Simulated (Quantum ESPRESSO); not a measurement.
## Mn2As: which magnetic order is lowest

Does Mn2As prefer parallel or opposed moments, or none?

Program: Quantum ESPRESSO 7.5. Level of theory: PBE; plane waves with GBRV 1.5 PBE potentials, no spin-orbit coupling. Results are calculated unless marked as measured.

## Step 1: Starting point

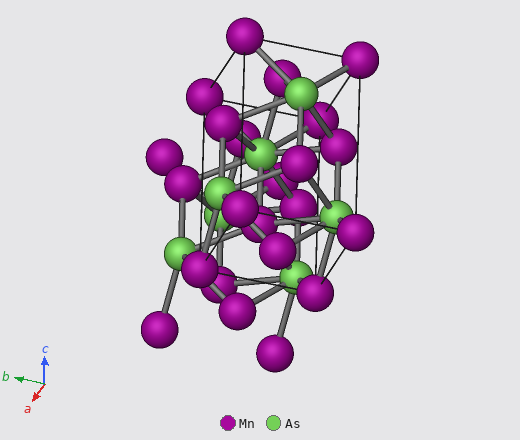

The starting structure, seen from a free direction (manganese purple, arsenic green). 2×1×1 cells are drawn. Some periodic images of atoms are drawn too.

The cell comes from the Crystallography Open Database.

## Step 2: Run 1, typed as ferro ++++

The signs are those of the starting moments on the seeded atoms, the atoms that are given a moment.

The input, pw.in:

```
&CONTROL
  calculation = 'scf'
  prefix = 'pwscf'
  outdir = './tmp'
  pseudo_dir = './pseudo'
  disk_io = 'nowf'
/
&SYSTEM
  ibrav = 0
  celldm(1) = 8
  nat = 6
  ntyp = 2
  ecutwfc = 40
  ecutrho = 280
  nbnd = 53
  occupations = 'smearing'
  smearing = 'fd'
  degauss = 0.00367493
  nspin = 2
  starting_magnetization(1) = 0.2333
  starting_magnetization(2) = 0
/
&ELECTRONS
  conv_thr = 1.2d-08
  electron_maxstep = 150
  mixing_beta = 0.3
/
ATOMIC_SPECIES
Mn     54.9380 mn_pbe_v1.5.uspp.F.UPF
As     74.9216 as_pbe_v1.uspp.F.UPF
CELL_PARAMETERS alat
   0.8902972204643    0.0000000000000    0.0000000000000
   0.0000000000000    0.8902972204643    0.0000000000000
   0.0000000000000    0.0000000000000    1.4829625763001
ATOMIC_POSITIONS crystal
Mn      0.0000000000    0.0000000000    0.0000000000
Mn      0.5000000000    0.5000000000    0.0000000000
Mn      0.5000000000    0.0000000000    0.6700000000
Mn      0.0000000000    0.5000000000    0.3300000000
As      0.5000000000    0.0000000000    0.2650000000
As      0.0000000000    0.5000000000    0.7350000000
K_POINTS automatic
8 8 8 0 0 0
```

Run with:

```bash
OMP_NUM_THREADS=1 mpirun -n 4 pw.x -nk 4 -in pw.in > pw.out
```

The log of the run:

```text
Program PWSCF v.7.5 starts

     Message from routine setup:
     using ibrav=0 with symmetry is DISCOURAGED, use correct ibrav instead

     K-points division:     npool     =       4
     Subspace diagonalization in iterative solution of the eigenvalue problem:

     G-vector sticks info
     --------------------
     sticks:   dense  smooth     PW     G-vecs:    dense   smooth      PW
     Sum        1117     657    193                47547    20535    3491

     Using Slab Decomposition

     bravais-lattice index     =            0
     lattice parameter (alat)  =       8.0000  a.u.
     unit-cell volume          =     601.8249 (a.u.)^3
     number of atoms/cell      =            6
     number of atomic types    =            2
     number of electrons       =        70.00
     number of Kohn-Sham states=           53
     kinetic-energy cutoff     =      40.0000  Ry
     charge density cutoff     =     280.0000  Ry
     scf convergence threshold =      1.2E-08
     mixing beta               =       0.3000
     number of iterations used =            8  plain     mixing
     Exchange-correlation= SLA  PW   PBE  PBE
                           (   1   4   3   4   0   0   0)

     celldm(1)=   8.000000  celldm(2)=   0.000000  celldm(3)=   0.000000
     celldm(4)=   0.000000  celldm(5)=   0.000000  celldm(6)=   0.000000

     crystal axes: (cart. coord. in units of alat)
               a(1) = (   0.890297   0.000000   0.000000 )
               a(2) = (   0.000000   0.890297   0.000000 )
               a(3) = (   0.000000   0.000000   1.482963 )

     reciprocal axes: (cart. coord. in units 2 pi/alat)
               b(1) = (  1.123220  0.000000  0.000000 )
               b(2) = (  0.000000  1.123220  0.000000 )
               b(3) = (  0.000000  0.000000  0.674326 )

     PseudoPot. # 1 for Mn read from file:
     mn_pbe_v1.5.uspp.F.UPF
     Pseudo is Ultrasoft + core correction, Zval = 15.0
     Generated by new atomic code, or converted to UPF format
     Using radial grid of  859 points,  6 beta functions with:
                l(1) =   0
                l(2) =   0
                l(3) =   1
                l(4) =   1
                l(5) =   2
                l(6) =   2
     Q(r) pseudized with  8 coefficients,  rinner =    0.950   0.950   0.950
                                                       0.950   0.950

     PseudoPot. # 2 for As read from file:
     as_pbe_v1.uspp.F.UPF
     Pseudo is Ultrasoft + core correction, Zval =  5.0
     Generated by new atomic code, or converted to UPF format
     Using radial grid of  875 points,  6 beta functions with:
                l(1) =   0
                l(2) =   0
                l(3) =   1
                l(4) =   1
                l(5) =   2
                l(6) =   2
     Q(r) pseudized with  8 coefficients,  rinner =    1.300   1.300   1.300
                                                       1.300   1.300

     atomic species   valence    mass     pseudopotential
     Mn               15.00    54.93800     Mn( 1.00)
     As                5.00    74.92160     As( 1.00)

     Starting magnetic structure
     atomic species   magnetization
     Mn              0.233
     As              0.000

     16 Sym. Ops., with inversion, found ( 8 have fractional translation)

   Cartesian axes

     site n.     atom                  positions (alat units)
         1        Mn     tau(   1) = (   0.0000000   0.0000000   0.0000000  )
         2        Mn     tau(   2) = (   0.4451486   0.4451486   0.0000000  )
         3        Mn     tau(   3) = (   0.4451486   0.0000000   0.9935849  )
         4        Mn     tau(   4) = (   0.0000000   0.4451486   0.4893777  )
         5        As     tau(   5) = (   0.4451486   0.0000000   0.3929851  )
         6        As     tau(   6) = (   0.0000000   0.4451486   1.0899775  )

     number of k points=    75  Fermi-Dirac smearing, width (Ry)=  0.0037
                       cart. coord. in units 2pi/alat
        k(    1) = (   0.0000000   0.0000000   0.0000000), wk =   0.0019531
        k(    2) = (   0.0000000   0.0000000   0.0842907), wk =   0.0039062
        k(    3) = (   0.0000000   0.0000000   0.1685815), wk =   0.0039062
        k(    4) = (   0.0000000   0.0000000   0.2528722), wk =   0.0039062
        k(    5) = (   0.0000000   0.0000000  -0.3371629), wk =   0.0019531
        [... 70 further k-points ...]

     Dense  grid:    47547 G-vectors     FFT dimensions: (  40,  40,  64)

     Smooth grid:    20535 G-vectors     FFT dimensions: (  30,  30,  48)

     Check: negative core charge=   -0.000039
     Generating pointlists ...
     new r_m :   0.2449 (alat units)  1.9595 (a.u.) for type    1
     new r_m :   0.2449 (alat units)  1.9595 (a.u.) for type    2

     Initial potential from superposition of free atoms

     starting charge      67.9992, renormalised to      70.0000
     Starting wfcs are   60 randomized atomic wfcs

     Self-consistent Calculation

     iteration #  1     ecut=    40.00 Ry     beta= 0.30
     Davidson diagonalization with overlap
     ethr =  1.00E-02,  avg # of iterations =  3.1

     total energy              =    -924.17641518 Ry
     estimated scf accuracy    <       4.82771171 Ry

     total magnetization       =     9.59 Bohr mag/cell
     absolute magnetization    =     9.91 Bohr mag/cell

     iteration #  2     ecut=    40.00 Ry     beta= 0.30
     Davidson diagonalization with overlap
     ethr =  6.90E-03,  avg # of iterations =  2.1

     total energy              =    -923.96837716 Ry
     estimated scf accuracy    <       8.57492282 Ry

     total magnetization       =     9.20 Bohr mag/cell
     absolute magnetization    =     9.75 Bohr mag/cell

     iteration #  3     ecut=    40.00 Ry     beta= 0.30
     Davidson diagonalization with overlap
     ethr =  6.90E-03,  avg # of iterations =  1.2

     total energy              =    -924.28544042 Ry
     estimated scf accuracy    <      30.90659551 Ry

     total magnetization       =     4.82 Bohr mag/cell
     absolute magnetization    =     5.35 Bohr mag/cell

     [... further iterations left out ...]

     iteration # 13     ecut=    40.00 Ry     beta= 0.30
     Davidson diagonalization with overlap
     ethr =  2.14E-09,  avg # of iterations =  4.9

     negative rho (up, down):  0.000E+00 4.726E-07

     total energy              =    -925.42232594 Ry
     estimated scf accuracy    <       0.00000042 Ry

     total magnetization       =    10.56 Bohr mag/cell
     absolute magnetization    =    11.35 Bohr mag/cell

     iteration # 14     ecut=    40.00 Ry     beta= 0.30
     Davidson diagonalization with overlap
     ethr =  5.98E-10,  avg # of iterations =  1.7

     negative rho (up, down):  0.000E+00 2.382E-08

     total energy              =    -925.42232619 Ry
     estimated scf accuracy    <       0.00000021 Ry

     total magnetization       =    10.56 Bohr mag/cell
     absolute magnetization    =    11.35 Bohr mag/cell

     iteration # 15     ecut=    40.00 Ry     beta= 0.30
     Davidson diagonalization with overlap
     ethr =  3.00E-10,  avg # of iterations =  1.6

     total energy              =    -925.42232630 Ry
     estimated scf accuracy    <       0.00000002 Ry

     total magnetization       =    10.56 Bohr mag/cell
     absolute magnetization    =    11.35 Bohr mag/cell

     iteration # 16     ecut=    40.00 Ry     beta= 0.30
     Davidson diagonalization with overlap
     ethr =  3.32E-11,  avg # of iterations =  3.4

     Magnetic moment per site  (integrated on atomic sphere of radius R)
     atom   1 (R=0.245)  charge= 13.3785  magn=  1.9962
     atom   2 (R=0.245)  charge= 13.3785  magn=  1.9962
     atom   3 (R=0.245)  charge= 13.2107  magn=  3.2436
     atom   4 (R=0.245)  charge= 13.2107  magn=  3.2436
     atom   5 (R=0.245)  charge=  2.8892  magn= -0.1081
     atom   6 (R=0.245)  charge=  2.8892  magn= -0.1081

     End of self-consistent calculation

     Number of k-points >= 100: set verbosity='high' to print the bands.

     the Fermi energy is    13.6995 ev

!    total energy              =    -925.42232638 Ry
     estimated scf accuracy    <          1.7E-09 Ry
     smearing contrib. (-TS)   =      -0.00272886 Ry
     internal energy E=F+TS    =    -925.41959751 Ry

     The total energy is F=E-TS. E is the sum of the following terms:
     one-electron contribution =    -506.17401960 Ry
     hartree contribution      =     284.87522665 Ry
     xc contribution           =    -169.80238802 Ry
     ewald contribution        =    -534.31841654 Ry

     total magnetization       =    10.56 Bohr mag/cell
     absolute magnetization    =    11.34 Bohr mag/cell

     convergence has been achieved in  16 iterations

=------------------------------------------------------------------------------=
   JOB DONE.
=------------------------------------------------------------------------------=
```

Elapsed: 2 min, on 4 MPI ranks of Arm Neoverse V2, shared host; peak memory 0.76 GiB.

Spin moment in the atom's sphere by atom:

```csv
atom,spin moment in the atom's sphere (μB)
Mn1,2.00
Mn2,2.00
Mn3,3.24
Mn4,3.24
As5,-0.11
As6,-0.11
```

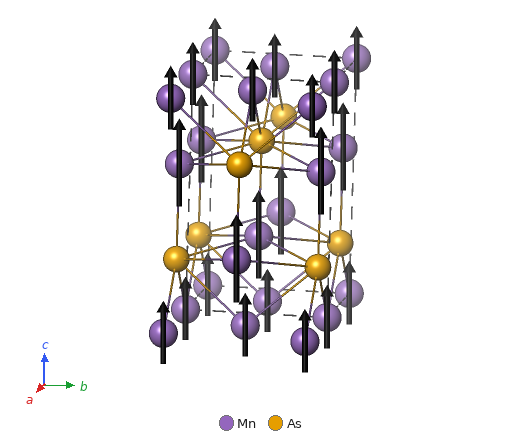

Spin moment in the atom's sphere as arrows, the longest 3.24 μB. Up and down stand for the sign. Arrows give size and sign along the axis of quantisation, drawn up and down the page. 2×1×1 cells are drawn. Some periodic images of atoms are drawn too.

Read from the output:

- smearing term TS: 0.03713 eV
- magnetization: 10.56 μB
- absolute magnetization: 11.35 μB
- final state: ferromagnetic

## Step 3: Run 2, typed as antiferro +−+−

The input, pw.in:

```
&CONTROL
  calculation = 'scf'
  prefix = 'pwscf'
  outdir = './tmp'
  pseudo_dir = './pseudo'
  disk_io = 'nowf'
/
&SYSTEM
  ibrav = 0
  celldm(1) = 8
  nat = 6
  ntyp = 3
  ecutwfc = 40
  ecutrho = 280
  nbnd = 46
  occupations = 'smearing'
  smearing = 'fd'
  degauss = 0.00367493
  nspin = 2
  starting_magnetization(1) = 0.2333
  starting_magnetization(2) = -0.2333
  starting_magnetization(3) = 0
/
&ELECTRONS
  conv_thr = 1.2d-08
  electron_maxstep = 150
  mixing_beta = 0.3
/
ATOMIC_SPECIES
Mn1    54.9380 mn_pbe_v1.5.uspp.F.UPF
Mn2    54.9380 mn_pbe_v1.5.uspp.F.UPF
As     74.9216 as_pbe_v1.uspp.F.UPF
CELL_PARAMETERS alat
   0.8902972204643    0.0000000000000    0.0000000000000
   0.0000000000000    0.8902972204643    0.0000000000000
   0.0000000000000    0.0000000000000    1.4829625763001
ATOMIC_POSITIONS crystal
Mn1     0.0000000000    0.0000000000    0.0000000000
Mn2     0.5000000000    0.5000000000    0.0000000000
Mn1     0.5000000000    0.0000000000    0.6700000000
Mn2     0.0000000000    0.5000000000    0.3300000000
As      0.5000000000    0.0000000000    0.2650000000
As      0.0000000000    0.5000000000    0.7350000000
K_POINTS automatic
8 8 8 0 0 0
```

The log of the run:

```text
[banner, memory and clock lines left out]
Program PWSCF v.7.5 starts

     Message from routine setup:
     using ibrav=0 with symmetry is DISCOURAGED, use correct ibrav instead

     bravais-lattice index     =            0
     lattice parameter (alat)  =       8.0000  a.u.
     unit-cell volume          =     601.8249 (a.u.)^3
     number of atoms/cell      =            6
     number of atomic types    =            3
     number of electrons       =        70.00
     number of Kohn-Sham states=           46
     kinetic-energy cutoff     =      40.0000  Ry
     charge density cutoff     =     280.0000  Ry
     scf convergence threshold =      1.2E-08
     mixing beta               =       0.3000
     number of iterations used =            8  plain     mixing
     Exchange-correlation= SLA  PW   PBE  PBE
                           (   1   4   3   4   0   0   0)

     celldm(1)=   8.000000  celldm(2)=   0.000000  celldm(3)=   0.000000
     celldm(4)=   0.000000  celldm(5)=   0.000000  celldm(6)=   0.000000

     crystal axes: (cart. coord. in units of alat)
               a(1) = (   0.890297   0.000000   0.000000 )
               a(2) = (   0.000000   0.890297   0.000000 )
               a(3) = (   0.000000   0.000000   1.482963 )

     reciprocal axes: (cart. coord. in units 2 pi/alat)
               b(1) = (  1.123220  0.000000  0.000000 )
               b(2) = (  0.000000  1.123220  0.000000 )
               b(3) = (  0.000000  0.000000  0.674326 )

     PseudoPot. # 1 for Mn read from file:
     mn_pbe_v1.5.uspp.F.UPF
     Pseudo is Ultrasoft + core correction, Zval = 15.0

     PseudoPot. # 2 for Mn read from file:
     mn_pbe_v1.5.uspp.F.UPF
     Pseudo is Ultrasoft + core correction, Zval = 15.0

     PseudoPot. # 3 for As read from file:
     as_pbe_v1.uspp.F.UPF
     Pseudo is Ultrasoft + core correction, Zval =  5.0

     atomic species   valence    mass     pseudopotential
     Mn1              15.00    54.93800     Mn( 1.00)
     Mn2              15.00    54.93800     Mn( 1.00)
     As                5.00    74.92160     As( 1.00)

     Starting magnetic structure
     atomic species   magnetization
     Mn1             0.233
     Mn2            -0.233
     As              0.000

      4 Sym. Ops. (no inversion) found

   Cartesian axes

     site n.     atom                  positions (alat units)
         1        Mn1    tau(   1) = (   0.0000000   0.0000000   0.0000000  )
         2        Mn2    tau(   2) = (   0.4451486   0.4451486   0.0000000  )
         3        Mn1    tau(   3) = (   0.4451486   0.0000000   0.9935849  )
         4        Mn2    tau(   4) = (   0.0000000   0.4451486   0.4893777  )
         5        As     tau(   5) = (   0.4451486   0.0000000   0.3929851  )
         6        As     tau(   6) = (   0.0000000   0.4451486   1.0899775  )

     number of k points=   125  Fermi-Dirac smearing, width (Ry)=  0.0037

     Number of k-points >= 100: set verbosity='high' to print them.

     Dense  grid:    47547 G-vectors     FFT dimensions: (  40,  40,  64)

     Smooth grid:    20535 G-vectors     FFT dimensions: (  30,  30,  48)

     Check: negative core charge=   -0.000039
     Generating pointlists ...
     new r_m :   0.2449 (alat units)  1.9595 (a.u.) for type    1
     new r_m :   0.2449 (alat units)  1.9595 (a.u.) for type    2
     new r_m :   0.2449 (alat units)  1.9595 (a.u.) for type    3

     Initial potential from superposition of free atoms

     starting charge      67.9992, renormalised to      70.0000
     Starting wfcs are   60 randomized atomic wfcs

     Self-consistent Calculation

     iteration #  1     ecut=    40.00 Ry     beta= 0.30
     Davidson diagonalization with overlap
     ethr =  1.00E-02,  avg # of iterations =  2.1

     total energy              =    -924.32987472 Ry
     estimated scf accuracy    <       4.53345451 Ry

     total magnetization       =     0.00 Bohr mag/cell
     absolute magnetization    =    10.83 Bohr mag/cell

     iteration #  2     ecut=    40.00 Ry     beta= 0.30
     Davidson diagonalization with overlap
     ethr =  6.48E-03,  avg # of iterations =  2.9

     total energy              =    -924.10922885 Ry
     estimated scf accuracy    <       7.66423664 Ry

     total magnetization       =    -0.00 Bohr mag/cell
     absolute magnetization    =     9.85 Bohr mag/cell

     [... further iterations left out ...]

     iteration # 21     ecut=    40.00 Ry     beta= 0.30
     Davidson diagonalization with overlap
     ethr =  1.48E-10,  avg # of iterations =  2.6

     negative rho (up, down):  6.796E-05 6.798E-05

     total energy              =    -925.42900695 Ry
     estimated scf accuracy    <       0.00000026 Ry

     total magnetization       =     0.00 Bohr mag/cell
     absolute magnetization    =    12.33 Bohr mag/cell

     iteration # 22     ecut=    40.00 Ry     beta= 0.30
     Davidson diagonalization with overlap
     ethr =  1.48E-10,  avg # of iterations =  1.9

     negative rho (up, down):  6.771E-05 6.773E-05

     Magnetic moment per site  (integrated on atomic sphere of radius R)
     atom   1 (R=0.245)  charge= 13.3728  magn=  2.2979
     atom   2 (R=0.245)  charge= 13.3728  magn= -2.2979
     atom   3 (R=0.245)  charge= 13.1978  magn=  3.3707
     atom   4 (R=0.245)  charge= 13.1978  magn= -3.3707
     atom   5 (R=0.245)  charge=  2.9140  magn= -0.0089
     atom   6 (R=0.245)  charge=  2.9140  magn=  0.0089

     End of self-consistent calculation

     Number of k-points >= 100: set verbosity='high' to print the bands.

     the Fermi energy is    13.8603 ev

!    total energy              =    -925.42900698 Ry
     estimated scf accuracy    <          6.1E-09 Ry
     smearing contrib. (-TS)   =      -0.00323683 Ry
     internal energy E=F+TS    =    -925.42577015 Ry

     The total energy is F=E-TS. E is the sum of the following terms:
     one-electron contribution =    -505.84205086 Ry
     hartree contribution      =     284.63716074 Ry
     xc contribution           =    -169.90246349 Ry
     ewald contribution        =    -534.31841654 Ry

     total magnetization       =     0.00 Bohr mag/cell
     absolute magnetization    =    12.33 Bohr mag/cell

     convergence has been achieved in  22 iterations
```

The job ended after 3.6 min (4 MPI ranks; peak memory 0.93 GiB; 15 min of CPU time).

Spin moment in the atom's sphere by atom:

```csv
atom,spin moment in the atom's sphere (μB)
Mn1,2.30
Mn2,-2.30
Mn3,3.37
Mn4,-3.37
As5,-0.01
As6,0.01
```

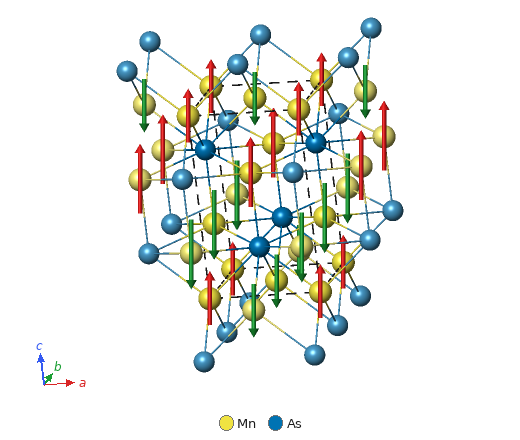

Spin moment in the atom's sphere as arrows, the longest 3.37 μB. Up and down stand for the sign. Arrows give size and sign along the axis of quantisation, drawn up and down the page. The two directions have two colours. Some periodic images of atoms are drawn too.

Numbers from this step:

```
smearing term TS       : 0.04404 eV
magnetization          : 0 μB
absolute magnetization : 12.33 μB
final state            : antiferromagnetic
```

(Part 1 of 2 ends here.)

[Logs and program files are shortened in this print: banners, set-up blocks, solver, clock and traceback lines can be left out without a mark of their own.]

[Logs are printed without paths, hosts, clocks, repeated set-up lines and the standing remarks that a program may print on its own settings, such as how far it seeks lower states.]

[Hosts, paths, dates, database ids (printed as entryN), source tags and the programs' standing remarks are cut or masked in the printed files.]

[Where a cell is said to come from a database of computed structures, the database is the Materials Project.]
